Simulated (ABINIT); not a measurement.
Two runs on PbS (R3m).

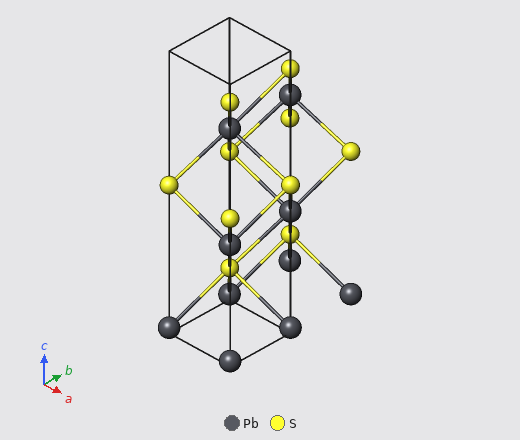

The structure (lead dark grey, sulfur yellow). Bonds to atoms that aren't drawn are left out. 1×2×1 conventional cells are drawn. Some periodic images of atoms are drawn too.

The structure is trigonal, space group R3m (No. 160). Conventional cell: a = 4.225 Å, b = 4.225 Å, c = 10.356 Å, α = 90.00°, β = 90.00°, γ = 120.00°. Pb has 6 S at 2.96 to 3.02 Å nearest. Nearest to S lie 6 Pb at 2.96 to 3.02 Å. Farther neighbours and most contacts between anions are not listed.

```xyz
2
Lattice="2.1127 1.2197 3.4519 -2.1127 1.2197 3.4519 0.0000 -2.4395 3.4519" Properties=species:S:1:pos:R:3 pbc="T T T"
Pb    0.0000    0.0000   10.1545
S     0.0000    0.0000    4.9193
```

The cell and positions are those that the Materials Project relaxed with its own functionals (PBE, PBE+U or r2SCAN), kept fixed. This is not the form that PbS usually takes at ambient conditions. Spin-orbit coupling is left out unless a run names it.

The first (ABINIT, G0W0 on LDA, norm-conserving files, 4×4×4 mesh, 78 bands, screening to 130.6 eV, Godby-Needs plasmon pole) moved the gap on the mesh from 0.33 eV to 0.70 eV.

Q: What gap does the second give (ABINIT, evGW0 on LDA, norm-conserving files, 4×4×4 mesh, 78 bands, screening to 130.6 eV, Godby-Needs plasmon pole, carried to self-consistency)?

0.75 eV, that is +0.05 eV from the first. Updating the levels in G widens the gap a little.

The 4×4×4 mesh is coarse for this cell, which bears on the long-range parts of exchange and screening.

Where an edge is built on 6p states of lead, bismuth or thallium, scalar-relativistic gaps usually stand too wide, by a few tenths to over one eV.

Measured cost of this study's runs, whether or not they are used above (ABINIT, LDA, PbS, 2 atoms, cutoff 32 Ha), all on 4 MPI ranks of Arm Neoverse V1, shared host:

| run | k-mesh | bands | screening cutoff | frequencies | runs | wall time |
| --- | --- | --- | --- | --- | --- | --- |
| SCF | 6×6×6 | – | – | – | 1 | 23 s |
| states at fixed density | 4×4×4 | 86 | – | – | 1 | 98 s |
| screening | 4×4×4 | 78 | 4.8 Ha | plasmon pole | 1 | 41 s |
| G0W0 self-energy | 4×4×4 | 78 | 4.8 Ha | plasmon pole | 1 | 8.8 s |
| evGW0 self-energy, one cycle | 4×4×4 | 78 | 4.8 Ha | plasmon pole | 3 | 2.9 min each |

Each time is that of one step. Some steps read the files of earlier runs, which need not all be listed here.

[Paths, hosts, dates, memory and timing lines, banners, echoed tables and standing remarks are left out of the program output.]

[Logs are printed without paths, hosts, clocks, repeated set-up lines and the standing remarks that a program may print on its own settings, such as how far it seeks lower states.]

[Runs of the session that timed out or met a known fault of the program may be left out.]

[Hosts, paths, dates, database ids (printed as entryN), source tags and the programs' standing remarks are cut or masked in the printed files.]

[G0W0 gaps are taken among the corrected bands and points alone; a level outside them can change the order at an edge.]

[Where the unnamed code stands beside ABINIT at settings called matched, ABINIT's density can come from a denser mesh and the files from another edition; pairs whose starting gaps differed by over 0.03 eV were left out, so agreement reads better than it is.]
